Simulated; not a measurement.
# The vacancy V_O (site 1) in Na2W4O13 (P-1) at charge 0

How does the lattice of Na2W4O13 (P-1) respond to V_O (site 1) at charge 0, and which states lie at the filling edge? The model is a cell of 38 host atoms with 1 O taken out.

Main program and level: unnamed code; plane-wave PAW DFT, LDA; relaxation and single points of a defect supercell.

## 1. Set-up

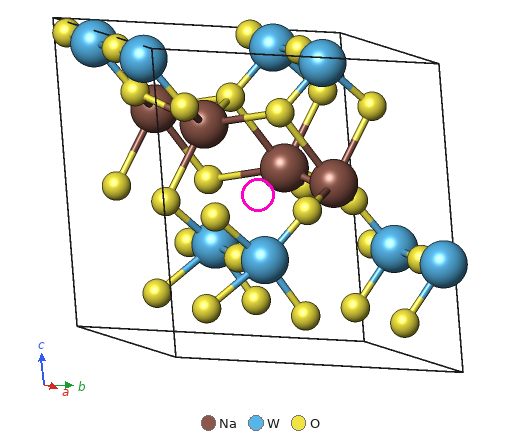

The cell as given, slightly off an axis (sodium brown, tungsten blue, oxygen yellow). A ring marks the centre wherever it is empty. Some periodic images of atoms are drawn too.

The cell holds 37 atoms: 4 Na, 8 W and 25 O. Cell: a = 7.611 Å, b = 8.211 Å, c = 8.289 Å, α = 95.0°, β = 102.9°, γ = 90.4°. It derives from Na2W4O13 (space group P-1). Nearest the centre at fractional (0.582, 0.507, 0.350): W23 at 1.75 Å, Na1 at 2.42 Å, Na20 at 2.45 Å, Na21 at 2.51 Å, O33 at 2.64 Å, O29 at 2.67 Å, O10 at 2.70 Å, O36 at 2.71 Å.

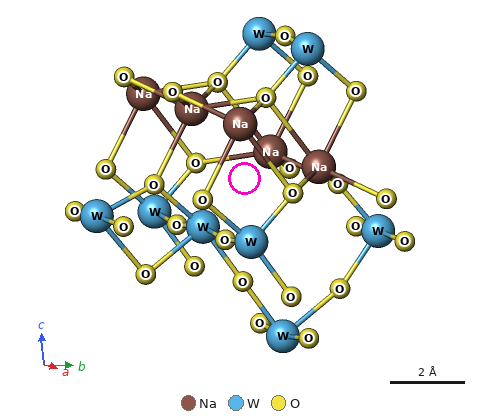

The atoms within 5 Å of the centre. A ring marks the centre wherever it is empty.

Screening for the image-charge correction: ε∞ = principal values (3.57, 4.49, 5.32), ε0 = principal values (7.80, 19.49, 22.37), computed on the host (DFPT, PBEsol, on the LDA cell), and a cell off the functional's own equilibrium shifts the ionic part.

The cell's shortest repeat is 7.6 Å.

## 2. Relaxation, LDA

The atoms start from small random displacements. Forces are taken at the zone centre alone.

The input, q0.relax/input.yaml:

```yaml
crystal:
  lattice:
    - [7.61054165, -0.00080631, 0.01226618]
    - [-0.05927364, 8.21030382, 0.05143984]
    - [-1.87032397, -0.78115705, 8.0372517]
  atoms:
    - { symbol: Na, position: [0.35378164, 0.68372226, 0.42360945] }
    - { symbol: Na, position: [0.14621836, 0.31627774, 0.57639055] }
    - { symbol: W, position: [0.47884127, 0.63466486, 0.82366381] }
    - { symbol: W, position: [0.02115873, 0.36533514, 0.17633619] }
    - { symbol: W, position: [0.42835413, 0.02737846, 0.80257753] }
    - { symbol: W, position: [0.07164587, 0.97262154, 0.19742247] }
    - { symbol: O, position: [0.4985603, 0.84508619, 0.99344898] }
    - { symbol: O, position: [0.30431908, 0.98662244, 0.1870884] }
    - { symbol: O, position: [0.21832823, 0.64586991, 0.84107816] }
    - { symbol: O, position: [0.28167177, 0.35413009, 0.15892184] }
    - { symbol: O, position: [0.0, 0.5, 0.0] }
    - { symbol: O, position: [0.41761455, 0.49303021, 0.64977918] }
    - { symbol: O, position: [0.08238545, 0.50696979, 0.35022082] }
    - { symbol: O, position: [0.41095621, 0.16306899, 0.65090105] }
    - { symbol: O, position: [0.07727198, 0.18468482, 0.31292556] }
    - { symbol: O, position: [0.19568092, 0.01337756, 0.8129116] }
    - { symbol: O, position: [0.0014397, 0.15491381, 0.00655102] }
    - { symbol: O, position: [0.08904379, 0.83693101, 0.34909895] }
    - { symbol: O, position: [0.42272802, 0.81531518, 0.68707444] }
    - { symbol: Na, position: [0.85378164, 0.68372226, 0.42360945] }
    - { symbol: Na, position: [0.64621836, 0.31627774, 0.57639055] }
    - { symbol: W, position: [0.97884127, 0.63466486, 0.82366381] }
    - { symbol: W, position: [0.52115873, 0.36533514, 0.17633619] }
    - { symbol: W, position: [0.92835413, 0.02737846, 0.80257753] }
    - { symbol: W, position: [0.57164587, 0.97262154, 0.19742247] }
    - { symbol: O, position: [0.9985603, 0.84508619, 0.99344898] }
    - { symbol: O, position: [0.80431908, 0.98662244, 0.1870884] }
    - { symbol: O, position: [0.71832823, 0.64586991, 0.84107816] }
    - { symbol: O, position: [0.78167177, 0.35413009, 0.15892184] }
    - { symbol: O, position: [0.5, 0.5, 0.0] }
    - { symbol: O, position: [0.91761455, 0.49303021, 0.64977918] }
    - { symbol: O, position: [0.91095621, 0.16306899, 0.65090105] }
    - { symbol: O, position: [0.57727198, 0.18468482, 0.31292556] }
    - { symbol: O, position: [0.69568092, 0.01337756, 0.8129116] }
    - { symbol: O, position: [0.5014397, 0.15491381, 0.00655102] }
    - { symbol: O, position: [0.58904379, 0.83693101, 0.34909895] }
    - { symbol: O, position: [0.92272802, 0.81531518, 0.68707444] }
  host:
    repeats: [2, 1, 1]
    atoms:
      - { symbol: Na, position: [0.70756327, 0.68372226, 0.42360945] }
      - { symbol: Na, position: [0.29243673, 0.31627774, 0.57639055] }
      # ... 17 more atoms of the perfect host
basis:
  ecutwfc: 420
  xc_grid: 2
hamiltonian:
  xc: lda
  pseudopotentials: { kind: paw, paw: { folder: soft_1 }, xc_functional: pbe }
kpoints:
  mp_grid: { grid: [1, 1, 1] }
scf:
  occupations: { method: fixed }
  max_iter: 80
output:
  forces: true
  charged_corrections:
    epsilon: [[5.31, 0.08, 0.03], [0.08, 4.49, -0.07], [0.03, -0.07, 3.58]]
    static_epsilon: [[22.11, 0.86, 0.22], [0.86, 19.52, -1.64], [0.22, -1.64, 8.04]]
    defect_position: [0.582385, 0.50697, 0.350221]
relax:
  f_tol: 0.01
  max_steps: 80
  random_displacement: { seed: 5232 }
checkpoint:
  write: "../q0.relax.run"
  compress: false
  write_wavefunctions: true
  write_every: 100000
```

Run with:

```
$ dft run input.yaml --threads 4 --pin off --max-ram 15073MiB --backend cpu --events-out ev --progress --plain --runs-dir out
```

Numbers of over 12 decimals in the logs are rounded to 6 here.

Log:

```text
[... repeated set-up lines and file paths are left out, and long positions are rounded to six places ...]
Engine: dft, aarch64-unknown-linux-gnu
Pseudopotentials: kind: paw
Pseudopotential: Na, paw, valence charge 9, recommended cutoff 420 eV (normal), soft_1/Na.paw
Pseudopotential: W, paw, valence charge 14, recommended cutoff 420 eV (normal), soft_1/W.paw
Pseudopotential: O, paw, valence charge 6, recommended cutoff 420 eV (normal), soft_1/O.paw
Functional definition: SPW92
  exchange = slater_x
  correlation = pw_c
Crystal: 37 atoms, lattice volume = 502.701 Å³
Basis set: ecut = 420 eV, 9833 PW (Γ), exchange–correlation on 108×120×120 points (8 copies of the dense FFT grid, shifted against one another)
Bands: 186, of which v1, the nominal top of the filled ones, is band 149 counted from 1 (148 counted from 0)
Symmetry: 1 space group operations
k-points: 1
Non-local potential: Na, projectors of the file, l = 0: 3, l = 1: 2, l = 2: 1
Non-local potential: W, projectors of the file, l = 0: 3, l = 1: 2, l = 2: 2, l = 3: 1
Non-local potential: O, projectors of the file, l = 0: 2, l = 1: 2, l = 2: 1
PAW form: soft (Blöchl's): semilocal exchange-correlation on the pseudo side does not see the compensation charge
PAW frozen core: Na, regenerated for the run's functional, and the local potential with it (the file was generated under x = pbe(κ = 0.804, μ = 0.219515), c = pbe(β = 0.066725))
PAW frozen core: W, regenerated for the run's functional, and the local potential with it (the file was generated under x = pbe(κ = 0.804, μ = 0.219515), c = pbe(β = 0.066725))
PAW frozen core: O, regenerated for the run's functional, and the local potential with it (the file was generated under x = pbe(κ = 0.804, μ = 0.219515), c = pbe(β = 0.066725))
PAW one-centre angular grid: Na, 110 points (default); XC on 64 Gauss nodes
PAW one-centre angular grid: W, 590 points (default); XC on 64 Gauss nodes
PAW one-centre angular grid: O, 110 points (default); XC on 64 Gauss nodes
Initial density: superposition of atomic densities (chi_scale 0.1, normalization cell, long waves kept (reshape's long-wave potential 0.78 eV rms))
Initial wavefunctions: pseudopotential atomic-orbital guess
Functional: x = slater, c = lda
SCF iter   1: F=—  HF=-100829.385993 eV  |F-HF|=—  |Δ(HF+E_count)|=         —  Δρ=1.12e-1  dr2=9.95e1  ethr=3.10e-3  ⟨swp⟩=5.0  Hψ=529  notcnv=0  defer=32
preconditioner: auto → Resta (q_TF=auto, 2.501 Å⁻¹)  ε∞=4.6  [insulator: Δε(μ)=1.391 eV  Ē_g=12.466 eV  n_scr=132 (ndim 8)  ℏωp=23.5 eV  f_vac=0.070  ε∞_Penn≈4.6]
SCF iter   2: F=—  HF=-100809.660046 eV  |F-HF|=—  |Δ(HF+E_count)|=    1.97e1  Δρ=5.96e-2  dr2=1.31e1  ethr=3.10e-3  ⟨swp⟩=3.0  Hψ=350  notcnv=0  defer=33
SCF iter   3: F=—  HF=-100806.692046 eV  |F-HF|=—  |Δ(HF+E_count)|=    2.97e0  Δρ=2.30e-2  dr2=5.03e0  ethr=3.10e-3  ⟨swp⟩=2.0  Hψ=292  notcnv=0  defer=32
SCF iter   4: F=—  HF=-100805.676443 eV  |F-HF|=—  |Δ(HF+E_count)|=    1.02e0  Δρ=1.92e-2  dr2=2.52e0  ethr=1.69e-3  ⟨swp⟩=3.0  Hψ=210  notcnv=0  defer=35
SCF iter   5: F=—  HF=-100805.361366 eV  |F-HF|=—  |Δ(HF+E_count)|=   3.15e-1  Δρ=1.79e-2  dr2=3.83e0  ethr=8.46e-4  ⟨swp⟩=2.0  Hψ=278  notcnv=0  defer=31
SCF iter   6: F=—  HF=-100805.168386 eV  |F-HF|=—  |Δ(HF+E_count)|=   1.93e-1  Δρ=1.00e-2  dr2=8.18e-1  ethr=8.46e-4  ⟨swp⟩=2.0  Hψ=160  notcnv=0  defer=33
SCF iter   7: F=—  HF=-100805.102659 eV  |F-HF|=—  |Δ(HF+E_count)|=   6.57e-2  Δρ=3.19e-3  dr2=8.68e-2  ethr=2.74e-4  ⟨swp⟩=2.0  Hψ=160  notcnv=0  defer=35
SCF iter   8: F=—  HF=-100805.095898 eV  |F-HF|=—  |Δ(HF+E_count)|=   6.76e-3  Δρ=2.10e-3  dr2=4.64e-2  ethr=2.91e-5  ⟨swp⟩=2.0  Hψ=230  notcnv=0  defer=35
SCF iter   9: F=—  HF=-100805.094004 eV  |F-HF|=—  |Δ(HF+E_count)|=   1.89e-3  Δρ=1.19e-3  dr2=6.33e-3  ethr=1.56e-5  ⟨swp⟩=2.0  Hψ=159  notcnv=0  defer=35
SCF iter  10: F=—  HF=-100805.093629 eV  |F-HF|=—  |Δ(HF+E_count)|=   3.75e-4  Δρ=8.14e-4  dr2=4.24e-3  ethr=2.12e-6  ⟨swp⟩=2.0  Hψ=232  notcnv=0  defer=34
SCF iter  11: F=—  HF=-100805.093620 eV  |F-HF|=—  |Δ(HF+E_count)|=   9.61e-6  Δρ=5.20e-4  dr2=2.58e-3  ethr=1.42e-6  ⟨swp⟩=2.0  Hψ=158  notcnv=0  defer=29
SCF iter  12: F=—  HF=-100805.093541 eV  |F-HF|=—  |Δ(HF+E_count)|=   7.88e-5  Δρ=1.34e-4  dr2=1.91e-4  ethr=8.64e-7  ⟨swp⟩=1.0  Hψ=157  notcnv=0  defer=29
SCF iter  13: F=—  HF=-100805.093988 eV  |F-HF|=—  |Δ(HF+E_count)|=   4.47e-4  Δρ=5.62e-5  dr2=1.76e-5  ethr=6.39e-8  ⟨swp⟩=2.0  Hψ=187  notcnv=0  defer=29
SCF iter  14: F=—  HF=-100805.093989 eV  |F-HF|=—  |Δ(HF+E_count)|=   1.32e-6  Δρ=2.91e-5  dr2=7.63e-6  ethr=5.89e-9  ⟨swp⟩=2.0  Hψ=230  notcnv=0  defer=29
SCF iter  15: F=-100805.093988 eV  HF=-100805.093989 eV  |F-HF|=8.42e-7  |Δ(HF+E_count)|=   2.14e-7  Δρ=1.18e-5  dr2=1.45e-6  ethr=8.39e-10  ⟨swp⟩=3.0  Hψ=519  notcnv=0
SCF 1 converged in 15 iterations: F = -100805.093988 eV  dr2 = 1.45e-6
  greatest PAW one-centre occupation: 1.000 electrons in one spin orbital (limit 2), on the W atom at site 5 (counted from 0), in its partial waves of l = 0
relax step   1: F+E_penalty+E_count = -100805.09398821 eV  Δ(F+E_penalty+E_count) = +0.000e0 eV  max|allowed force component| = 3.787e0 eV/Å  Δτ_max = 0.0000 Å  (15 SCF iters, dr2 threshold 2.50e-6 eV, accepted)
[... the SCF cycles and remarks between the steps are left out from here to the last step ...]
relax step   2: F+E_penalty+E_count = -100807.45229375 eV  Δ(F+E_penalty+E_count) = -2.358e0 eV  max|allowed force component| = 1.901e0 eV/Å  Δτ_max = 0.1675 Å  (10 SCF iters, dr2 threshold 1.00e-4 eV, accepted)
relax step   3: F+E_penalty+E_count = -100808.48629519 eV  Δ(F+E_penalty+E_count) = -1.034e0 eV  max|allowed force component| = 1.834e0 eV/Å  Δτ_max = 0.2000 Å  (9 SCF iters, dr2 threshold 1.00e-4 eV, accepted)
relax step   4: F+E_penalty+E_count = -100809.14197100 eV  Δ(F+E_penalty+E_count) = -6.557e-1 eV  max|allowed force component| = 3.075e0 eV/Å  Δτ_max = 0.1949 Å  (7 SCF iters, dr2 threshold 1.00e-4 eV, accepted)
relax step   5: F+E_penalty+E_count = -100809.68636856 eV  Δ(F+E_penalty+E_count) = -5.444e-1 eV  max|allowed force component| = 1.177e0 eV/Å  Δτ_max = 0.2000 Å  (7 SCF iters, dr2 threshold 1.00e-4 eV, accepted)
relax step   6: F+E_penalty+E_count = -100809.84792914 eV  Δ(F+E_penalty+E_count) = -1.616e-1 eV  max|allowed force component| = 3.631e-1 eV/Å  Δτ_max = 0.0676 Å  (7 SCF iters, dr2 threshold 1.00e-4 eV, accepted)
relax step   7: F+E_penalty+E_count = -100809.74506946 eV  Δ(F+E_penalty+E_count) = +1.029e-1 eV  max|allowed force component| = 1.391e0 eV/Å  Δτ_max = 0.2000 Å  (9 SCF iters, dr2 threshold 1.26e-5 eV, rejected (line search))
[...]
relax step  17: F+E_penalty+E_count = -100809.93981544 eV  Δ(F+E_penalty+E_count) = -1.699e-4 eV  max|allowed force component| = 1.348e-2 eV/Å  Δτ_max = 0.0043 Å  (7 SCF iters, accepted)
relax step  18: F+E_penalty+E_count = -100809.93961181 eV  Δ(F+E_penalty+E_count) = +2.036e-4 eV  max|allowed force component| = 4.542e-2 eV/Å  Δτ_max = 0.0053 Å  (7 SCF iters, rejected (line search))
relax step  19: F+E_penalty+E_count = -100809.93987668 eV  Δ(F+E_penalty+E_count) = -6.124e-5 eV  max|allowed force component| = 1.005e-2 eV/Å  Δτ_max = 0.0026 Å  (7 SCF iters, accepted)
SCF iter   1: F=—  HF=-100809.939576 eV  |F-HF|=—  |Δ(HF+E_count)|=         —  Δρ=2.12e-4  dr2=1.27e-4  ethr=5.82e-7  ⟨swp⟩=4.0  Hψ=373  notcnv=0  defer=35
SCF iter   2: F=—  HF=-100809.939558 eV  |F-HF|=—  |Δ(HF+E_count)|=   1.75e-5  Δρ=1.12e-4  dr2=3.53e-5  ethr=4.27e-8  ⟨swp⟩=3.0  Hψ=303  notcnv=0  defer=29
SCF iter   3: F=—  HF=-100809.939915 eV  |F-HF|=—  |Δ(HF+E_count)|=   3.57e-4  Δρ=6.32e-5  dr2=1.91e-5  ethr=1.18e-8  ⟨swp⟩=2.0  Hψ=270  notcnv=0  defer=29
SCF iter   4: F=—  HF=-100809.939911 eV  |F-HF|=—  |Δ(HF+E_count)|=   3.92e-6  Δρ=1.13e-5  dr2=6.49e-7  ethr=6.42e-9  ⟨swp⟩=2.0  Hψ=244  notcnv=0  defer=29
SCF iter   5: F=—  HF=-100809.939911 eV  |F-HF|=—  |Δ(HF+E_count)|=   2.66e-8  Δρ=9.16e-6  dr2=4.12e-7  ethr=2.18e-10  ⟨swp⟩=2.0  Hψ=270  notcnv=0  defer=29
SCF iter   6: F=-100809.939911 eV  HF=-100809.939911 eV  |F-HF|=5.84e-9  |Δ(HF+E_count)|=   6.32e-8  Δρ=2.12e-6  dr2=2.71e-8  ethr=3.36e-11  ⟨swp⟩=2.0  Hψ=571  notcnv=0
SCF 20 converged in 6 iterations: F = -100809.939911 eV  dr2 = 2.71e-8
relax step  20: F+E_penalty+E_count = -100809.93991105 eV  Δ(F+E_penalty+E_count) = -3.437e-5 eV  max|allowed force component| = 7.764e-3 eV/Å  Δτ_max = 0.0034 Å  (6 SCF iters, accepted)
NSCF: frozen V_eff on 1 k-points
the band table was solved once a step of the walk had ended and its energy, with any forces and stress, was formed, with the checks that follow a solve (801 applications of the Hamiltonian). They found nothing against the state; [...]
SCF converged after 6 iterations
Free energy (F): -100809.939911 eV
Harris-Foulkes:  -100809.939911 eV  (|F-HF|=5.84e-9)
Internal energy: -100809.939911 eV  (E = F + TS)
E sigma→0 (E₀):  -100809.939911 eV
Fermi energy:    7.155242 eV
--- Per-component energies (eV) ---
  E_band       = -3523.699773
  E_kinetic    = 7957.965987
  E_local      = -27199.715096  (includes V_loc(G=0)·N_el)
  E_nonlocal   = 2324.312300
  E_hartree    = 10246.452855
  E_xc         = -3999.649750
  E_vxc        = -4261.011194  (∫ρ·V_xc dr)
  E_paw        = -71483.658659  (= ΣΔE_a)
  E_vpaw       = -2838.181365  (= ΣTr[D̂ρ^β])
  E_aug_tail   = 0.021057  (compensation charges beyond the density's cutoff)
  E_ewald      = -18660.921197
  E_core_change = 5.252592  (= ΣΔE_core)
  E_smearing   = -0.000000  (= −TS)
  E_closure    = 0.000000  (closes the sum)
  Σ components = -100809.939911   (vs F -100809.939911, Δ=0.00e0)
--- Forces (eV/Å), atoms counted from 1 ---
  atom   1  Na     0.00001000     0.00041102     0.00046040
  atom   2  Na    -0.00096407    -0.00017446     0.00010360
  atom   3  W      0.00260877    -0.00113177     0.00001152
  atom   4  W      0.00306382    -0.00403641     0.00367979
  atom   5  W     -0.00014639     0.00541763    -0.00118999
  atom   6  W     -0.00029489     0.00105200     0.00767290
  atom   7  O      0.00017887    -0.00193680     0.00085196
  atom   8  O      0.00233699    -0.00057769     0.00005344
  atom   9  O     -0.00143117     0.00010465    -0.00043761
  atom  10  O      0.00080342     0.00060166    -0.00045806
  atom  11  O     -0.00213998     0.00117570     0.00037015
  atom  12  O     -0.00034876     0.00046009     0.00113141
  atom  13  O      0.00054790    -0.00001096     0.00211075
  atom  14  O      0.00072175    -0.00188881    -0.00005450
  atom  15  O     -0.00152984    -0.00102436    -0.00069868
  atom  16  O     -0.00047986    -0.00041272    -0.00037971
  atom  17  O     -0.00184230    -0.00152811    -0.00256825
  atom  18  O     -0.00036264     0.00140654    -0.00140656
  atom  19  O      0.00007334    -0.00077935     0.00004898
  atom  20  Na    -0.00009463    -0.00021811    -0.00051569
  atom  21  Na    -0.00100429     0.00234431     0.00131774
  atom  22  W      0.00739931     0.00372226    -0.00776669
  atom  23  W     -0.00197621    -0.00290020     0.00058771
  atom  24  W      0.00453932     0.00060886    -0.00510348
  atom  25  W     -0.00415653     0.00035305    -0.00064526
  atom  26  O     -0.00089517     0.00002273    -0.00033175
  atom  27  O      0.00164657     0.00094116    -0.00062372
  atom  28  O     -0.00256035    -0.00089871    -0.00007791
  atom  29  O      0.00148076     0.00083157     0.00000400
  atom  30  O     -0.00091778     0.00091395    -0.00029062
  atom  31  O     -0.00082868    -0.00055587     0.00059950
  atom  32  O     -0.00033669    -0.00226303     0.00172367
  atom  33  O      0.00043765     0.00081049    -0.00062945
  atom  34  O     -0.00099326    -0.00131440     0.00093077
  atom  35  O     -0.00048474    -0.00042750    -0.00048893
  atom  36  O      0.00034671     0.00024002     0.00014268
  atom  37  O     -0.00231864     0.00078602     0.00175221
  max |Σ_I F_I| component: 1.24e-4 eV/Å
--- Band table (eV) ---
  k-point 0: bands = ["-68.8172", "-68.5225", "-68.4861", "-68.4815", [... 178 left out ...] "13.3742", "13.5256", "13.6924", "13.7593"]
--- Relaxed structure (20 steps of the walk, 14 accepted, 0 SCFs on fresh bases) ---
  F+E_penalty+E_count = -100809.93991105 eV   max|allowed force component| = 7.764e-3 eV/Å
  atoms:
    - { symbol: Na, position: [0.339136, 0.673837, 0.411050] }
    - { symbol: Na, position: [0.142418, 0.324023, 0.575754] }
    - { symbol: W, position: [0.456622, 0.627116, 0.815158] }
    - { symbol: W, position: [0.039915, 0.374319, 0.186750] }
    - { symbol: W, position: [0.440043, 0.017586, 0.778536] }
    - { symbol: W, position: [0.058918, 0.973962, 0.201484] }
    - { symbol: O, position: [0.493555, 0.844448, 0.988747] }
    - { symbol: O, position: [0.299379, 0.998679, 0.179988] }
    - { symbol: O, position: [0.214470, 0.646725, 0.849562] }
    - { symbol: O, position: [0.323696, 0.393234, 0.209293] }
    - { symbol: O, position: [-0.000514, 0.497669, 0.005752] }
    - { symbol: O, position: [0.426387, 0.492320, 0.635144] }
    - { symbol: O, position: [0.087021, 0.512158, 0.364751] }
    - { symbol: O, position: [0.402362, 0.153919, 0.627655] }
    - { symbol: O, position: [0.076301, 0.186166, 0.315431] }
    - { symbol: O, position: [0.209687, 0.010604, 0.827190] }
    - { symbol: O, position: [0.004222, 0.170650, 0.010554] }
    - { symbol: O, position: [0.091237, 0.839705, 0.355107] }
    - { symbol: O, position: [0.420571, 0.812327, 0.671900] }
    - { symbol: Na, position: [0.876088, 0.690378, 0.432183] }
    - { symbol: Na, position: [0.648109, 0.296929, 0.575750] }
    - { symbol: W, position: [0.953961, 0.634157, 0.826493] }
    - { symbol: W, position: [0.532067, 0.332531, 0.141423] }
    - { symbol: W, position: [0.948097, 0.033651, 0.803772] }
    - { symbol: W, position: [0.556757, 0.954581, 0.197926] }
    - { symbol: O, position: [1.000656, 0.849832, 0.997682] }
    - { symbol: O, position: [0.793142, 0.996035, 0.178542] }
    - { symbol: O, position: [0.713387, 0.656238, 0.865252] }
    - { symbol: O, position: [0.779270, 0.388880, 0.203706] }
    - { symbol: O, position: [0.493150, 0.475510, -0.020720] }
    - { symbol: O, position: [0.896139, 0.500339, 0.645462] }
    - { symbol: O, position: [0.917236, 0.165302, 0.647946] }
    - { symbol: O, position: [0.576750, 0.173837, 0.307943] }
    - { symbol: O, position: [0.701183, 0.015849, 0.825107] }
    - { symbol: O, position: [0.498091, 0.158056, -0.005251] }
    - { symbol: O, position: [0.585447, 0.801694, 0.334299] }
    - { symbol: O, position: [0.921061, 0.823753, 0.693829] }
```

Elapsed: 41 s, on 4 threads of Arm Neoverse V1, shared host; peak memory 0.61 GiB; 2.5 min of CPU time.

(Part 1 of 2 ends here.)

[Logs are printed without paths, hosts, clocks, repeated set-up lines and the standing remarks that a program may print on its own settings, such as how far it seeks lower states.]

[Hosts, paths, dates, database ids (printed as entryN), source tags and the programs' standing remarks are cut or masked in the printed files.]

[A defect's name tells the site on which it was built; relaxed atoms can leave that site.]

[For some hosts the program warned that the k-mesh of the response run may be too coarse for force constants and the static dielectric constant; such warnings are not shown here.]
